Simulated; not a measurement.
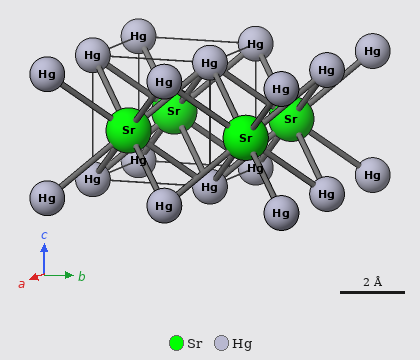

The structure as given in the input (ball-and-stick view of the cell of the calculation, repeated 2 × 2 × 1, seen slightly off an axis).

# SrHg: field-gradient calculation

System: SrHg (Pm-3m, 2 atoms in the cell).
Method: DFT, PBE, all-electron PAW with datasets made for the crystal, scalar-relativistic, no spin polarisation.

The structure derives from an entry of the Crystallography Open Database. It belongs to a series of runs on one base structure; here: point nuclei, crystal datasets.

Input:
```yaml
crystal:
  lattice:
    - [3.955, 0.0, 0.0]
    - [0.0, 3.955, 0.0]
    - [0.0, 0.0, 3.955]
  atoms:
    - { symbol: Sr, position: [0.5, 0.5, 0.5] }
    - { symbol: Hg, position: [0.0, 0.0, 0.0] }
kpoints:
  mp_grid: { grid: [8, 8, 8] }
scf:
  occupations: { method: fermi_dirac, width: 0.08 }
hamiltonian:
  xc: pbe
  pseudopotentials: { kind: all_electron, datasets: crystal, nuclear_model: point }
output:
  forces: true
  stress: true
  eigenvalues: true
  efg: { contact_densities: true }
```

Hardware: 1 thread of an x86-64 CPU, shared host.

Launch command:
```bash
dft run input.yaml --threads 1 --pin off --max-ram 2048MiB --backend cpu --events-out ev --progress --plain --runs-dir out
```

What the program printed:
```
hamiltonian.pseudopotentials.datasets: crystal makes datasets for this crystal and solves the spheres of its atoms anew in each pass: cutoff 260.0 eV, the density's 1040.0 eV; recipe 919af5c4a7f9.33, for an error of 0.50 meV an atom under PBE, 1.0 meV for the cell; an energy difference from a run of another recipe may be off by several times the error for the cell, under r2SCAN by more, where some 0.1 meV an atom stays at smaller errors; Sr in spheres of 1.376 Å, 10 of its electrons in bands; Hg in spheres of 1.376 Å, 12 of its electrons in bands
band count auto-derived: 18 (N_el = 22.0; filled up to band 11; 15 by the electrons, moments and atoms)
Sr, Hg: output.efg is read without spin–orbit coupling, which moves field gradients at and beside such atoms by some per cent and up to a factor of two; PAW files take it under magnetization.noncollinear and magnetization.spin_orbit
Engine: dft, x86_64-unknown-linux-gnu
Pseudopotentials: kind: all_electron
Pseudopotential: Sr, paw, valence charge 10, recommended cutoff 260 eV (normal), crystal/all_electron/pbe/scalar/Sr, Koelling and Harmon's equation, point nucleus
Pseudopotential: Hg, paw, valence charge 12, recommended cutoff 260 eV (normal), crystal/all_electron/pbe/scalar/Hg, Koelling and Harmon's equation, point nucleus
Functional definition: PBE
  parameter kappa = 0.804
  parameter beta = 0.06672455060314922
  exchange = pbe_x(kappa = kappa, mu = beta*pi^2/3)
  correlation = pbe_c(beta = beta)
Crystal: 2 atoms, lattice volume = 61.864 Å³
Basis set: ecut = 260 eV, 619 PW (Γ), exchange–correlation on 48×48×48 points (8 copies of the dense FFT grid, shifted against one another)
Bands: 18, of which v1, the nominal top of the filled ones, is band 11 counted from 1 (10 counted from 0)
Symmetry: 48 space group operations
Space group: Pm-3m (ITA 221), of the structure as read, at distance tolerance 4.0e-5 Å
k-points: 35 of 512
Non-local potential: Sr, projectors of the file, l = 0: 2, l = 1: 2, l = 2: 2
Non-local potential: Hg, projectors of the file, l = 0: 1, l = 1: 1, l = 2: 2
PAW form: soft (Blöchl's): semilocal exchange-correlation on the pseudo side does not see the compensation charge
PAW one-centre angular grid: Sr, 110 points (default); XC on its mesh's 1009 points in the sphere
PAW one-centre angular grid: Hg, 590 points (default); XC on its mesh's 1009 points in the sphere
Initial density: superposition of atomic densities (neutral atoms: chi_scale 0, normalization atom)
Initial wavefunctions: pseudopotential atomic-orbital guess
Functional: x = pbe(κ = 0.804, μ = 0.2195149727645171), c = pbe(β = 0.06672455060314922)
iter 1 solved again at ethr=4.42e-3 eV; its pass at ethr=1.00e-1 eV (dr2=9.73e-1 eV) is discarded
SCF iter   1: F=—  HF=-620479.432908 eV  |F-HF|=—  |Δ(HF+E_count)|=         —  Δρ=3.26e-2  dr2=9.48e-1  ethr=4.42e-3  ⟨swp⟩=2.5  Hψ=3879  notcnv=0
preconditioner: auto → Kerker (q_TF=auto, 2.296 Å⁻¹)  [metal: Δε(μ)=0.094 eV  Ē_g=13.159 eV  σ=0.080 eV  W_gap=0.27  n_scr=18 (ndim 8)  ℏωp=21.1 eV  f_vac=0.000  D(μ)=1.60/eV (n_scr^D=6)]
SCF iter   2: F=—  HF=-620479.262545 eV  |F-HF|=—  |Δ(HF+E_count)|=   1.70e-1  Δρ=1.68e-2  dr2=2.74e-1  ethr=4.31e-3  ⟨swp⟩=2.0  Hψ=1252  notcnv=0  defer=1
iter 3 solved again at ethr=2.42e-5 eV; its pass at ethr=1.24e-3 eV (dr2=5.33e-3 eV) is discarded
SCF iter   3: F=—  HF=-620479.166637 eV  |F-HF|=—  |Δ(HF+E_count)|=   9.59e-2  Δρ=3.34e-3  dr2=5.18e-3  ethr=2.42e-5  ⟨swp⟩=2.7  Hψ=3026  notcnv=0  defer=2
SCF iter   4: F=—  HF=-620479.177762 eV  |F-HF|=—  |Δ(HF+E_count)|=   1.11e-2  Δρ=2.05e-3  dr2=1.60e-3  ethr=2.36e-5  ⟨swp⟩=3.0  Hψ=1301  notcnv=0  defer=1
SCF iter   5: F=—  HF=-620479.179577 eV  |F-HF|=—  |Δ(HF+E_count)|=   1.81e-3  Δρ=3.50e-4  dr2=1.17e-4  ethr=7.29e-6  ⟨swp⟩=3.0  Hψ=1620  notcnv=0  defer=1
SCF iter   6: F=—  HF=-620479.179598 eV  |F-HF|=—  |Δ(HF+E_count)|=   2.07e-5  Δρ=8.87e-5  dr2=6.45e-6  ethr=5.31e-7  ⟨swp⟩=3.0  Hψ=1112  notcnv=0  defer=1
SCF iter   7: F=—  HF=-620479.179599 eV  |F-HF|=—  |Δ(HF+E_count)|=   9.82e-7  Δρ=1.81e-5  dr2=1.77e-7  ethr=2.93e-8  ⟨swp⟩=3.2  Hψ=1179  notcnv=0  defer=1
SCF iter   8: F=-620479.179599 eV  HF=-620479.179599 eV  |F-HF|=9.78e-9  |Δ(HF+E_count)|=   1.57e-7  Δρ=4.30e-6  dr2=2.49e-8  ethr=8.04e-10  ⟨swp⟩=3.1  Hψ=1202  notcnv=0  defer=1
SCF 1 converged in 8 iterations: F = -620479.179600 eV  dr2 = 2.49e-8
  Residual-converged pass: ⟨swp⟩=4.0  Hψ=1491  notcnv=0  max |occ|·‖R‖ = 5.1e-6 eV (tolerance 5.3e-6 eV)  dr2=2.63e-8  dr2_onsite=3.34e-9  max |Δocc| = 1.1e-8
  greatest PAW one-centre occupation: 0.986 electrons in one spin orbital (limit 2), on the Sr atom at site 0 (counted from 0), in its partial waves of l = 0
```

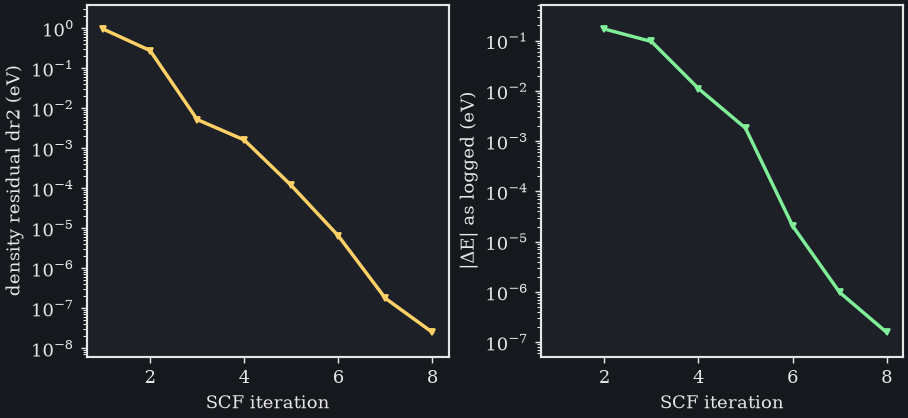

Convergence of the self-consistent field: density residual dr2 and size of the energy change against the SCF iteration. The residual falls at every step.

```
SCF converged after 8 iterations
Free energy (F): -620479.179600 eV
Harris-Foulkes:  -620479.179600 eV  (|F-HF|=9.78e-9)
Internal energy: -620479.145755 eV  (E = F + TS)
E sigma→0 (E₀):  -620479.162678 eV
Entropy (-TS):   -0.033845 eV (-16.922 meV/atom)
Past the cutoff: the bands carry plane waves up to 1.75 times it, of which those up to 1.5 times it add -0.000260 eV an atom, each by itself; the spheres take 0.000281 eV an atom off the energy for waves past 1.75 times it
By the cutoff:   a pressure is off by up to 0.006 GPa (1.2 times the spheres' own share and the shells' term, over an atom's volume, and 0.004 GPa: a bound that held against runs at twice the plane waves)
Past the cutoffs: a stress includes 0.0007 GPa for waves and charges beyond them, in addition to the slope of what the spheres take
In the spheres:  the bands' charges fall short by 2.2e-6 e at most (sound up to 1e-3)
Fermi energy:    12.554175 eV
--- Per-component energies (eV) ---
  E_band       = 15.176144
  E_kinetic    = 339.409060
  E_local      = -970.663829  (includes V_loc(G=0)·N_el)
  E_nonlocal   = 312.992019
  E_hartree    = 450.811202
  E_xc         = -162.157086
  E_vxc        = -193.569928  (∫ρ·V_xc dr)
  E_paw        = -622107.467575  (= ΣΔE_a)
  E_vpaw       = -3643.200578  (= ΣTr[D̂ρ^β])
  E_ewald      = -1610.658087
  E_smearing   = -0.033845  (= −TS)
  E_closure    = 3268.588541  (closes the sum)
  Σ components = -620479.179600   (vs F -620479.179600, Δ=0.00e0)
  The terms above E_closure are by the made datasets' own strengths, without shells solved beside the bands.
--- Forces (eV/Å), atoms counted from 1 ---
  atom   1  Sr     0.00000000    -0.00000000    -0.00000000
  atom   2  Hg    -0.00000000     0.00000000    -0.00000000
  max |Σ_I F_I| component: 8.64e-30 eV/Å
--- Stress (GPa, compression-positive) ---
        1.307146       0.000000       0.000000
       -0.000000       1.307146       0.000000
        0.000000       0.000000       1.307146
  P = ⅓ Tr σ = 1.3071 GPa (13.071 kbar)
--- PAW observables at the nuclei: V_zz in 10²¹ V/m², potentials from the cell's mean, atoms counted from 1 ---
  atom   1  Sr V_zz =    +0.000000   η = 0.0000   by run symmetry: forbidden
            electrostatic potential = -5511.030705 V   contact ρ = 414370.567232 e/Å³
  atom   2  Hg V_zz =    -0.000000   η = 0.0000   by run symmetry: forbidden
            electrostatic potential = -16801.329494 V   contact ρ = 17054939.328888 e/Å³
--- Band table (eV; the first three rows and the last of 35) ---
  k-point 0: bands = ["-23.2557", "-5.1902", "-5.1902", "-5.1902", "5.1877", "5.1877", "5.5221", "5.5221", "5.5221", "5.7350", "14.1490", "14.1490", "16.6680", "16.6680", "16.6680", "17.9758"]
  k-point 1: bands = ["-23.2536", "-5.2305", "-5.1876", "-5.1876", "5.1974", "5.2342", "5.5123", "5.5123", "5.5261", "5.9226", "13.7841", "14.1584", "16.1411", "16.1411", "16.1434", "17.9561"]
  k-point 2: bands = ["-23.2485", "-5.3257", "-5.1812", "-5.1812", "5.2212", "5.3372", "5.4892", "5.4892", "5.5358", "6.4718", "12.4348", "14.1821", "15.4317", "15.4317", "16.4976", "17.9086"]
  k-point 34: bands = ["-23.2146", "-5.3793", "-5.3793", "-5.3793", "5.3518", "5.3518", "5.3518", "5.7658", "5.7658", "10.0776", "11.6617", "11.6617", "11.6617", "17.8456", "17.8456", "17.8456"]
```

Results in brief:

```json
{"quantity": "outcome", "value": "converged"}
{"quantity": "space group (tolerance 0.01 Å)", "value": "Pm-3m (221)"}
{"quantity": "electrons in bands (core shells apart)", "value": "22"}
{"quantity": "free energy", "value": "−620479.1796 eV"}
{"quantity": "Fermi energy", "value": "12.554 eV"}
{"quantity": "pressure", "value": "1.31 GPa"}
{"quantity": "field gradient V_zz (10²¹ V/m²)", "value": "zero at all sites"}
{"quantity": "largest force (length of the vector)", "value": "under 0.001 eV/Å"}
{"quantity": "wall time", "value": "5.4 s"}
{"quantity": "peak memory", "value": "0.48 GiB"}
```

Remarks:

Warnings of the run: the field gradients leave out spin–orbit coupling. Spin–orbit coupling is left out, which matters for Hg.
